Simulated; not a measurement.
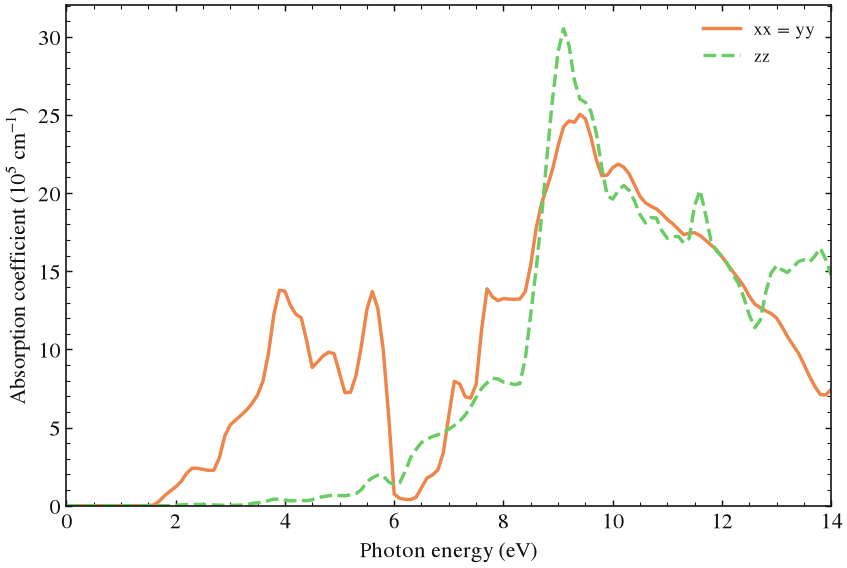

Optical absorption coefficient from interband transitions, 18×18×6 mesh, 0.1 eV broadening.

System: LiNbO2, space group P6_3/mmc (No. 194), 8 atoms in the cell.

```
Li Nb O
1.0
     2.87041    0.00000    0.00000
    -1.43520    2.48585    0.00000
     0.00000    0.00000   10.22546
Li Nb O
2 2 4
Direct
  0.00000 0.00000 0.00000
  0.00000 0.00000 0.50000
  0.33333 0.66667 0.75000
  0.66667 0.33333 0.25000
  0.33333 0.66667 0.12224
  0.66667 0.33333 0.62224
  0.33333 0.66667 0.37776
  0.66667 0.33333 0.87776
```

Method: DFT LDA, scalar-relativistic, plane waves, PAW, no spin polarisation, 12×12×4 k mesh.

Where does absorption set in?

Answer. The smallest direct gap is 1.67 eV; the absorption coefficient reaches a twentieth of its peak at about 2.2 eV.

What does the number of distinct curves say about the crystal?

Answer. Two diagonal components agree and the third differs: the response is uniaxial.

Does it absorb visible light at this level?

Answer. It absorbs visible light at this level: direct transitions start within the visible range (semilocal gaps are too small, so the true onset lies higher).

Where are the main peaks of the absorption coefficient?

Answer. The most prominent peaks of the absorption coefficient (xx = yy) lie at 3.9 eV (14), 5.6 eV (14) and 9.4 eV (25), heights in 10⁵ cm⁻¹. For zz they lie at 9.1 eV (31) and 11.6 eV (20).

Independent particles: no excitons or local fields.

The LDA single point behind this (8 atoms in its input) took 2.3 min on 2 threads of Intel Xeon 6975P-C (Granite Rapids), with a peak memory of 2.5 GiB. Launch command: `dft run input.yaml --threads 2 --pin off --max-ram 6144MiB --backend cpu --events-out ev --progress --plain --runs-dir out`. The host was shared, so the time is rough. The program was a development build.
